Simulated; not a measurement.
# Refractive index and extinction of InP

InP (space group F4̄3m, No. 216), a = 5.861 Å. The program computed the response with PBEsol and spin–orbit coupling, from independent transitions between the bands, on a mesh of 10 × 10 × 10 k-points with the bands interpolated in between, with Gaussian lines of 0.17 eV full width. The curves follow from the dielectric function.

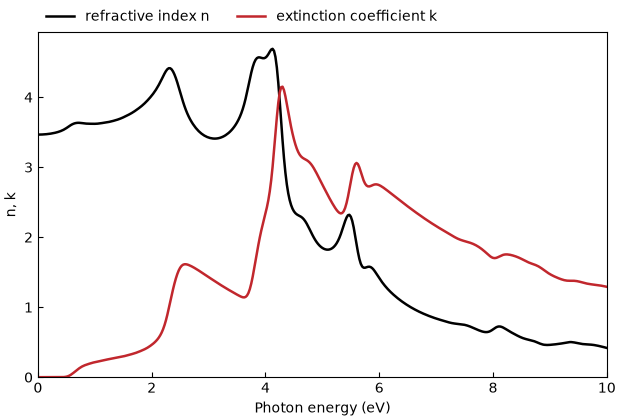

k, which sets how fast the wave dies away, is largest at 4.3 eV (4.15).

The attraction between electron and hole is left out; it would move strength to lower energies. Local fields are left out too. Since PBEsol tends to underestimate gaps, a measured spectrum probably starts at higher energy, and what the run absorbs below the true gap is an error of the functional.

Measured cost: 39 s on 4 threads of Arm Neoverse V1, shared host (SCF, optical response and bands, PBEsol, spin-orbit, InP, 2 atoms, k-mesh 7×7×7, cutoff 420 eV, dense mesh 10×10×10).
